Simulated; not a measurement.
## As: what the settings do to the optical spectrum

How far do the settings move the optical read-outs of As? The cell comes from an older database entry, whose edges can differ from later determinations, mostly by under a per cent.

Main program and level: unnamed code; DFT, PBE, plane-wave PAW, default files, scalar-relativistic, independent-particle optical response without local fields.

The database entry behind the starting cell differs from later determinations by our own check (old inner coordinate), so it need not match the best structure at ambient conditions.

## (1) The structure

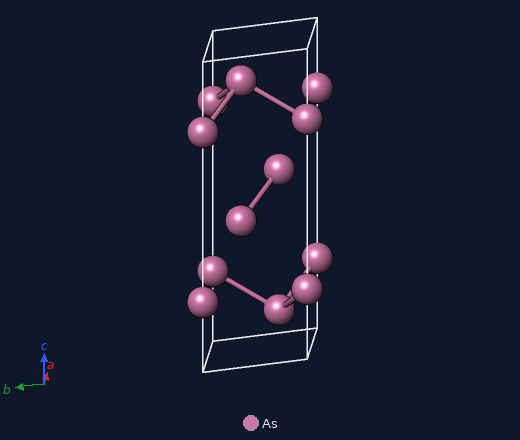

Start, viewed from a free direction; arsenic pink. This picture shows the conventional cell, with its axes. Bonds to atoms that aren't drawn are left out. Some periodic images of atoms are drawn too.

## (2) Spectrum

With the density converged, the vertical transitions are summed over the zone.

The input, input.yaml:

```yaml
crystal:
  lattice:
    - [1.8807968987, 1.0858785957, 3.5140619945]
    - [-1.8807968987, 1.0858785957, 3.5140619945]
    - [0.0, -2.1717571915, 3.5140619945]
  atoms:
    - { symbol: As, position: [0.226, 0.226, 0.226] }
    - { symbol: As, position: [0.774, 0.774, 0.774] }
kpoints:
  mp_grid: { grid: [9, 9, 9] }
scf:
  occupations: { method: fermi_dirac, width: 0.05 }
hamiltonian:
  xc: pbe
  pseudopotentials: { kind: paw }
output:
  optics:
    e_range: [0, 20]
    de: 0.05
    sigma: 0.15
    drude_damping: 0.05
    nscf_kmesh: { grid: [12, 12, 12] }
    bands: { spectra_wanted_up_to: 20 }
```

The run is started by

```bash
$ dft run input.yaml --threads 4 --pin off --max-ram 8192MiB --backend cpu --events-out ev --progress --plain --runs-dir out
```

Numbers of over 12 decimals in the logs are rounded to 6 here.

Output:

```text
[...]
Crystal: 2 atoms, lattice volume = 43.061 Å³
Basis set: ecut = 420 eV, 845 PW (Γ)
Bands: 19, of which v1, the nominal top of the filled ones, is band 15 counted from 1 (14 counted from 0)
[...]
Space group: R-3m (ITA 166), of the structure as read, at distance tolerance 3.5e-5 Å
k-points: 85 of 729
[...]
SCF 1 converged in 10 iterations: F = -9712.257006 eV  dr2 = 1.60e-12
[...]
SCF converged after 10 iterations
Free energy (F): -9712.257006 eV
[...]
Fermi energy:    10.769655 eV
[...]
(head of the table of spectra)
# intraband_term = drude
# n_periodic_directions = 3
# eps1_interband_at_0(xx yy zz xy xz yz) = 103.040782 103.040782 70.083050 0.000000 -0.000000 0.000000
# eps1_interband_at_0_completed(xx yy zz) = 103.082884 103.082884 70.125252
# k_sum = mesh_cells
# eps2_relative_error = 0.0007
# drude_weight_relative_error = 0.0031
# eps1_interband_at_0_relative_error = 0.0172
# f_sum_interband_n_eff(xx yy zz) = 11.586004 11.586004 11.574948
# f_sum_interband_n_eff_momentum_only(xx yy zz) = 10.785020 10.785020 10.670713
# fermi_ev = 10.853979
# fermi_mp_grid = 12 12 12
# fermi_mp_shift = 0 0 0
# occupation_method = fermi_dirac
# smearing_width_ev = 5e-2
# drude_damping_ev = 5e-2
# drude_plasma_energy_squared_ev2(xx yy zz xy xz yz) = 8.291803 8.291803 8.130087 0.000000 0.000000 0.000000
# drude_plasma_energy_ev(xx yy zz) = 2.879549 2.879549 2.851331
# f_sum_intraband_n_eff(xx yy zz) = 0.258951 0.258951 0.253901
# f_sum_n_eff(xx yy zz) = 11.844955 11.844955 11.828849 of n_electrons = 30.000000
```

Run time: 2 min. Hardware: 4 threads of AMD EPYC 7R43, shared host; peak memory 1.3 GiB; 7.9 min of CPU time.

Read-outs, printed or worked out from the files:

| Item | Value |
| --- | --- |
| main peak of the optical conductivity above 1 eV, first axis | 3.056 eV |
| Drude plasma energy, first axis | 2.880 eV |
| bands summed | 41 |
| spectra valid up to | 29.58 eV |
| program's estimate of the k-sum error in Im epsilon | 0.07 % |
| electrons in the f-sum | 11.84 |

The Im ε has structure finer than the step of the table below, so its rows give means over 1 eV, whole bins alone (the curve runs from 0.3 to 20 eV). Peaks (eV: height): E ∥ x or y 0.7: 61.8; E ∥ z 3.1: 47.6.

Im ε against photon energy; means over each step:

```csv
photon energy (eV),E ∥ x or y,E ∥ z
1,49.6,17.1
2,33.8,17.4
3,26.6,35.1
4,12.9,14.7
5,9.10,7.99
6,6.48,5.00
7,2.40,2.63
8,2.27,3.88
9,2.58,3.43
10,1.61,2.20
11,1.08,1.48
12,0.832,1.09
13,0.600,0.810
14,0.501,0.661
15,0.434,0.515
16,0.369,0.397
17,0.305,0.316
18,0.225,0.204
19,0.160,0.171
```

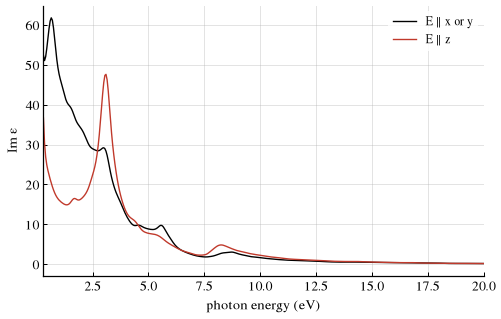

Im ε, plotted against photon energy.

## (3) Functional LDA

Another local or semilocal functional on the same cell shows how much of the result is the choice of functional.

This step: DFT, LDA, plane-wave PAW, default files, scalar-relativistic, independent-particle optical response without local fields.

Changes to input.yaml since step 2:

```diff
@@ -13,3 +13,3 @@
 hamiltonian:
-  xc: pbe
+  xc: lda
   pseudopotentials: { kind: paw }
```

Output:

```text
[...]
Crystal: 2 atoms, lattice volume = 43.061 Å³
Basis set: ecut = 420 eV, 845 PW (Γ)
Bands: 19, of which v1, the nominal top of the filled ones, is band 15 counted from 1 (14 counted from 0)
[...]
k-points: 85 of 729
[...]
SCF 1 converged in 10 iterations: F = -9547.328253 eV  dr2 = 7.44e-13
[...]
SCF converged after 10 iterations
Free energy (F): -9547.328253 eV
[...]
Fermi energy:    10.394318 eV
[...]
(head of the table of spectra)
# intraband_term = drude
# n_periodic_directions = 3
[...]
# eps1_interband_at_0_completed(xx yy zz) = 106.829728 106.829728 67.365676
# k_sum = mesh_cells
# eps2_relative_error = 0.0007
# drude_weight_relative_error = 0.0021
# eps1_interband_at_0_relative_error = 0.0195
# f_sum_interband_n_eff(xx yy zz) = 11.566997 11.566997 11.557368
# f_sum_interband_n_eff_momentum_only(xx yy zz) = 10.779592 10.779592 10.668324
# fermi_ev = 10.490211
# fermi_mp_grid = 12 12 12
# fermi_mp_shift = 0 0 0
# occupation_method = fermi_dirac
# smearing_width_ev = 5e-2
# drude_damping_ev = 5e-2
[...]
# drude_plasma_energy_ev(xx yy zz) = 2.962863 2.962863 2.930341
# f_sum_intraband_n_eff(xx yy zz) = 0.274153 0.274153 0.268167
# f_sum_n_eff(xx yy zz) = 11.841150 11.841150 11.825536 of n_electrons = 30.000000
```

It took 2.1 min on 4 threads; peak memory 1.2 GiB.

This step gave:

```
main peak of the optical conductivity above 1 eV, first axis : 2.991 eV
Drude plasma energy, first axis                              : 2.963 eV
spectra valid up to                                          : 29.59 eV
```

The Im ε, E ∥ x or y has structure finer than the step of the table below, so its rows give means over 1 eV, whole bins alone (the curve runs from 0.3 to 20 eV). Peaks (eV: height): base run 0.7: 61.8; functional LDA 0.7: 64.7.

The runs together, line E ∥ x or y. The Im ε, E ∥ x or y by photon energy; means over each step:

```csv
photon energy (eV),base run,functional LDA
1,49.6,52.2
2,33.8,34.7
3,26.6,26.4
4,12.9,12.4
5,9.10,9.01
6,6.48,6.14
7,2.40,2.31
8,2.27,2.32
9,2.58,2.55
10,1.61,1.59
11,1.08,1.07
12,0.832,0.832
13,0.600,0.596
14,0.501,0.506
15,0.434,0.436
16,0.369,0.369
17,0.305,0.307
18,0.225,0.226
19,0.160,0.160
```

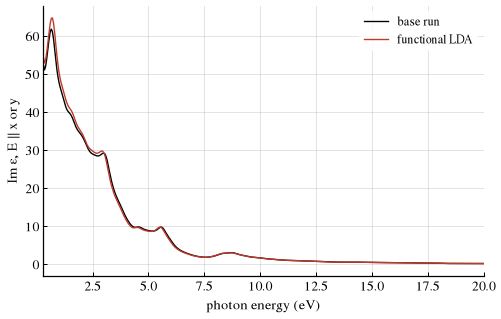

Im ε, E ∥ x or y, plotted against photon energy.

The conductivity's main peak above 1 eV goes from 3.06 to 2.99 eV and the Drude plasma energy along the first axis goes from 2.88 to 2.96 eV, at about the same cost.

## (4) Functional r2SCAN

Against step 2, at the same geometry, the functional and the cutoff change.

One rung up from the GGA: a meta-GGA.

This step: DFT, r2SCAN, plane-wave PAW, default files, scalar-relativistic, independent-particle optical response without local fields.

Changes to input.yaml since step 3:

```diff
@@ -13,3 +13,3 @@
 hamiltonian:
-  xc: lda
+  xc: r2scan
   pseudopotentials: { kind: paw }
```

Total energies of two functionals don't compare. The cutoff isn't typed and follows the default for these files.

Output:

```text
[...]
Crystal: 2 atoms, lattice volume = 43.061 Å³
Basis set: ecut = 500 eV, 1111 PW (Γ), exchange–correlation on 128×128×128 points (64 copies of the dense FFT grid, shifted against one another)
Bands: 19, of which v1, the nominal top of the filled ones, is band 15 counted from 1 (14 counted from 0)
[...]
k-points: 85 of 729
[...]
SCF 1 converged in 10 iterations: F = -9729.127179 eV  dr2 = 1.65e-12
[...]
SCF converged after 10 iterations
Free energy (F): -9729.127179 eV
[...]
Fermi energy:    10.762196 eV
[...]
(head of the table of spectra)
# intraband_term = drude
# n_periodic_directions = 3
[...]
# eps1_interband_at_0_completed(xx yy zz) = 97.058922 97.058922 51.797617
# k_sum = mesh_cells
# eps2_relative_error = 0.0006
# drude_weight_relative_error = 0.0065
# eps1_interband_at_0_relative_error = 0.0166
# f_sum_interband_n_eff(xx yy zz) = 12.236620 12.236620 12.234346
# f_sum_interband_n_eff_momentum_only(xx yy zz) = 10.307966 10.307966 10.218618
# fermi_ev = 10.833941
# fermi_mp_grid = 12 12 12
# fermi_mp_shift = 0 0 0
# occupation_method = fermi_dirac
# smearing_width_ev = 5e-2
# drude_damping_ev = 5e-2
[...]
# drude_plasma_energy_ev(xx yy zz) = 2.601317 2.601317 2.490174
# f_sum_intraband_n_eff(xx yy zz) = 0.211327 0.211327 0.193655
# f_sum_n_eff(xx yy zz) = 12.447948 12.447948 12.428001 of n_electrons = 30.000000
```

The job ended after 2.3 min (4 threads; peak memory 1.5 GiB).

Numbers from this step:

* main peak of the optical conductivity above 1 eV, first axis: 3.421 eV
* Drude plasma energy, first axis: 2.601 eV
* spectra valid up to: 31.14 eV
* program's estimate of the k-sum error in Im epsilon: 0.06 %
* electrons in the f-sum: 12.45

The Im ε, E ∥ x or y has structure finer than the step of the table below, so its rows give means over 2 eV, whole bins alone (the curve runs from 0.3 to 20 eV). Peaks (eV: height): base run 0.7: 61.8; functional r2SCAN 0.6: 53.5.

The runs together, line E ∥ x or y. The Im ε, E ∥ x or y by photon energy; means over each step:

```csv
photon energy (eV),base run,functional r2SCAN
2,34.8,30.2
4,14.9,16.9
6,6.16,7.06
8,2.36,2.14
10,1.66,2.11
12,0.828,0.991
14,0.499,0.570
16,0.367,0.422
18,0.226,0.292
```

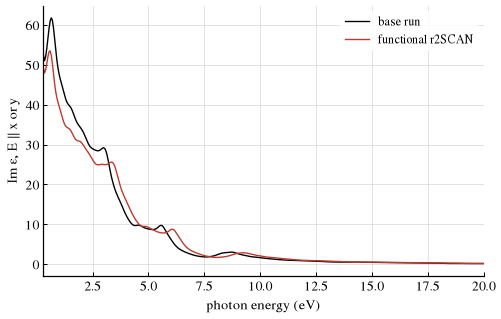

Im ε, E ∥ x or y against photon energy.

The conductivity's main peak above 1 eV goes from 3.06 to 3.42 eV and the Drude plasma energy along the first axis goes from 2.88 to 2.60 eV, at about the same cost.

## (5) Spin-orbit coupling

Spin-orbit coupling splits p, d and f bands, most on heavy atoms, and doubles the states to solve for.

This step: DFT, PBE, plane-wave PAW, default files, with spin-orbit coupling, independent-particle optical response without local fields.

Changes to input.yaml since step 4:

```diff
@@ -13,4 +13,7 @@
 hamiltonian:
-  xc: r2scan
-  pseudopotentials: { kind: paw }
+  xc: pbe
+  pseudopotentials: { kind: paw_fr }
+magnetization:
+  noncollinear: true
+  spin_orbit: true
 output:
```

Output:

```text
Engine: dft, x86_64-unknown-linux-gnu
Pseudopotentials: kind: paw_fr
Pseudopotential: As, paw_fr, valence charge 15, recommended cutoff 420 eV (normal), As.paw#standard-fr
Functional definition: PBE
  parameter kappa = 0.804
  parameter beta = 0.066725
  exchange = pbe_x(kappa = kappa, mu = beta*pi^2/3)
  correlation = pbe_c(beta = beta)
non-collinear run that drives no moment, with spin-orbit: no starting moment large enough to seed its density (crystal.atoms[].spin), no starting occupations that ask for one, no magnetisation constraint and no magnetic field, so the semilocal B_xc is pinned to zero
Crystal: 2 atoms, lattice volume = 43.061 Å³
Basis set: ecut = 420 eV, 845 PW (Γ)
Bands: 38, of which v1, the nominal top of the filled ones, is band 30 counted from 1 (29 counted from 0)
Symmetry: 12 space group operations + 12 with time reversal
Magnetic group: BNS 166.98 (UNI 1328), of the structure as read, at distance tolerance 3.5e-5 Å
k-points: 85 of 729
Projection manifold: j_resolved (fully-relativistic pseudo-atomic orbitals)
Non-local potential: As, projectors of the file, l = 0: 2, l = 1: 4, l = 2: 6, l = 3: 2
PAW form: soft (Blöchl's): semilocal exchange-correlation on the pseudo side does not see the compensation charge
PAW one-centre angular grid: As, 590 points (default); XC on 64 Gauss nodes
Initial density: superposition of atomic densities (chi_scale 0.1, normalization cell)
Initial wavefunctions: pseudopotential atomic-orbital guess
Functional: x = pbe(κ = 0.804, μ = 0.219515), c = pbe(β = 0.066725)
SCF iter   1: F=—  HF=-9712.515266 eV  |F-HF|=—  |Δ(HF+E_count)|=         —  Δρ=2.41e-2  dr2=1.61e-1  dr2_m=0.00e0 (ungated)  ethr=3.10e-3  |M|=0.00e0 ∫|m|=0.00e0 μB  |m|>n=0.0e0 m-floor=0.0e0 τ_xc=0.0e0  β_m=0.30  ⟨swp⟩=7.7  Hψ=7430  notcnv=0  defer=6
preconditioner: auto → Kerker (q_TF=auto, 2.569 Å⁻¹)  [metal: Δε(μ)=0.097 eV  Ē_g=10.281 eV  σ=0.050 eV  W_gap=0.44  n_scr=14 (ndim 8)  ℏωp=17.9 eV  f_vac=0.000  D(μ)=0.18/eV (n_scr^D=0)]
spin=Noncollinear: Kerker preconditioning applied to the charge; magnetization (m_x, m_y, m_z) channels mix plain (no charge-response kernel on spin).
SCF iter   2: F=—  HF=-9712.513668 eV  |F-HF|=—  |Δ(HF+E_count)|=   1.60e-3  Δρ=1.88e-2  dr2=1.02e-1  dr2_m=0.00e0 (ungated)  ethr=5.36e-4  |M|=0.00e0 ∫|m|=0.00e0 μB  |m|>n=0.0e0 m-floor=0.0e0 τ_xc=0.0e0  β_m=0.62  ⟨swp⟩=1.0  Hψ=1955  notcnv=0  defer=48
SCF iter   3: F=—  HF=-9712.511754 eV  |F-HF|=—  |Δ(HF+E_count)|=   1.91e-3  Δρ=2.63e-3  dr2=4.32e-3  dr2_m=0.00e0 (ungated)  ethr=3.39e-4  |M|=0.00e0 ∫|m|=0.00e0 μB  |m|>n=0.0e0 m-floor=0.0e0 τ_xc=0.0e0  β_m=0.60  ⟨swp⟩=2.0  Hψ=1777  notcnv=0  defer=56
SCF iter   4: F=—  HF=-9712.511321 eV  |F-HF|=—  |Δ(HF+E_count)|=   4.33e-4  Δρ=1.53e-3  dr2=1.27e-3  dr2_m=0.00e0 (ungated)  ethr=1.44e-5  |M|=0.00e0 ∫|m|=0.00e0 μB  |m|>n=0.0e0 m-floor=0.0e0 τ_xc=0.0e0  β_m=0.80  ⟨swp⟩=2.0  Hψ=2695  notcnv=0  defer=70
SCF iter   5: F=—  HF=-9712.511951 eV  |F-HF|=—  |Δ(HF+E_count)|=   6.30e-4  Δρ=5.09e-4  dr2=1.26e-4  dr2_m=0.00e0 (ungated)  ethr=4.24e-6  |M|=0.00e0 ∫|m|=0.00e0 μB  |m|>n=0.0e0 m-floor=0.0e0 τ_xc=0.0e0  β_m=0.90  ⟨swp⟩=2.0  Hψ=1953  notcnv=0  defer=70
SCF iter   6: F=—  HF=-9712.512070 eV  |F-HF|=—  |Δ(HF+E_count)|=   1.19e-4  Δρ=8.60e-5  dr2=2.67e-6  dr2_m=0.00e0 (ungated)  ethr=4.20e-7  |M|=0.00e0 ∫|m|=0.00e0 μB  |m|>n=0.0e0 m-floor=0.0e0 τ_xc=0.0e0  β_m=0.95  ⟨swp⟩=2.0  Hψ=1954  notcnv=0  defer=70
SCF iter   7: F=—  HF=-9712.512076 eV  |F-HF|=—  |Δ(HF+E_count)|=   5.07e-6  Δρ=1.67e-5  dr2=9.92e-8  dr2_m=0.00e0 (ungated)  ethr=8.92e-9  |M|=0.00e0 ∫|m|=0.00e0 μB  |m|>n=0.0e0 m-floor=0.0e0 τ_xc=0.0e0  β_m=0.97  ⟨swp⟩=2.0  Hψ=2805  notcnv=0  defer=70
SCF iter   8: F=—  HF=-9712.512076 eV  |F-HF|=—  |Δ(HF+E_count)|=   1.77e-7  Δρ=3.77e-6  dr2=8.93e-9  dr2_m=0.00e0 (ungated)  ethr=3.31e-10  |M|=0.00e0 ∫|m|=0.00e0 μB  |m|>n=0.0e0 m-floor=0.0e0 τ_xc=0.0e0  β_m=0.99  ⟨swp⟩=2.0  Hψ=1953  notcnv=0  defer=70
SCF iter   9: F=—  HF=-9712.512076 eV  |F-HF|=—  |Δ(HF+E_count)|=   6.12e-9  Δρ=1.22e-6  dr2=1.12e-9  dr2_m=0.00e0 (ungated)  ethr=2.98e-11  |M|=0.00e0 ∫|m|=0.00e0 μB  |m|>n=0.0e0 m-floor=0.0e0 τ_xc=0.0e0  β_m=0.99  ⟨swp⟩=3.0  Hψ=2810  notcnv=0  defer=70
SCF iter  10: F=—  HF=-9712.512076 eV  |F-HF|=—  |Δ(HF+E_count)|=  4.87e-10  Δρ=3.41e-7  dr2=7.87e-11  dr2_m=0.00e0 (ungated)  ethr=3.72e-12  |M|=0.00e0 ∫|m|=0.00e0 μB  |m|>n=0.0e0 m-floor=0.0e0 τ_xc=0.0e0  β_m=1.00  ⟨swp⟩=2.0  Hψ=1953  notcnv=0  defer=70
SCF iter  11: F=-9712.512076 eV  HF=-9712.512076 eV  |F-HF|=0.00e0  |Δ(HF+E_count)|=  2.18e-11  Δρ=8.63e-8  dr2=5.69e-12  dr2_m=0.00e0 (ungated)  ethr=1.00e-12  |M|=0.00e0 ∫|m|=0.00e0 μB  |m|>n=0.0e0 m-floor=0.0e0 τ_xc=0.0e0  ⟨swp⟩=7.0  Hψ=4374  notcnv=0
SCF 1 converged in 11 iterations: F = -9712.512076 eV  dr2 = 5.69e-12
[...]
NSCF: frozen V_eff on 189 k-points
```

Wall time 14 min (4 threads); peak memory 3.2 GiB.

In the SCF lines HF is the Harris–Foulkes energy and dr2 the Hartree energy of the density residual, in eV; the loop may stop once dr2 is under the threshold and the program's other checks hold. Hψ counts applications of the Hamiltonian.

The run was cut off at the time limit after its SCF cycle had converged; no result of it is taken.

## (6) Cost and result

Missteps, static runs and runs along another axis are left out of this table.

Times are for 4 threads of AMD EPYC 7R43, shared host. The series side by side:

```csv
no.,run,"Drude plasma energy, first axis (eV)","main peak of the optical conductivity above 1 eV, first axis (eV)",time,memory (GiB)
1,spectrum,2.880,3.056,2 min,1.3
2,functional LDA,2.963,2.991,2.1 min,1.2
3,functional r2SCAN,2.601,3.421,2.3 min,1.5
```

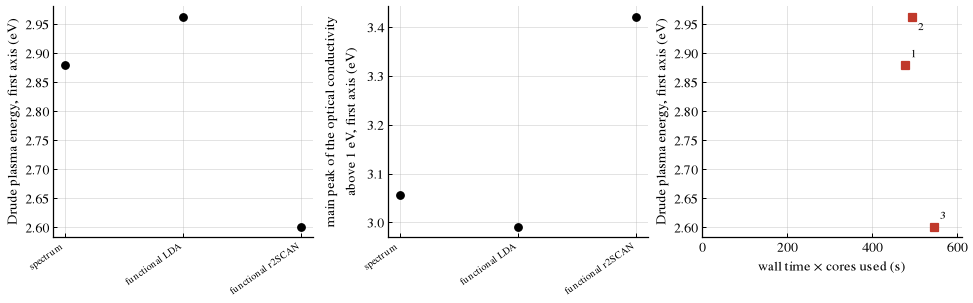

The series as plots; the last panel sets the first result against cost, with the runs numbered as in the table.

## (7) Results

| Item | Value |
| --- | --- |
| main peak of the optical conductivity above 1 eV, first axis | 3.06 eV |
| Drude plasma energy, first axis | 2.88 eV |

The Drude plasma energy along the first axis moves most in “functional r2SCAN” (-10 %) and “functional LDA” (+3 %). Along x the bare Drude plasma energy is 2.9 eV; Re ε first rises through zero at 0.31 eV, far lower, because interband transitions screen the carriers. Im ε is 52 there, so the loss peak at that energy is weak. Across the runs of step 6 the Drude plasma energy, first axis runs from 2.60 eV (functional r2SCAN) to 2.96 eV (functional LDA). In the base run ε includes the program's bounded estimate of what the bands above those summed add. The carriers' damping of 0.05 eV is typed, not computed; at 0.8 eV the carriers give 1 % of Im ε along the first axis; the rest comes from the sum over bands, which at low energy also holds close bands and the noise of the mesh. The Fermi-Dirac width of 0.05 eV acts as an electron temperature of 580 K in the carriers' term. Besides steps told in other documents, this task had 1 step that ran out of time; those not told in a step above aren't shown.

[Logs are printed without paths, hosts, clocks, repeated set-up lines and the standing remarks that a program may print on its own settings, such as how far it seeks lower states.]

[Hosts, paths, dates, database ids (printed as entryN), source tags and the programs' standing remarks are cut or masked in the printed files.]
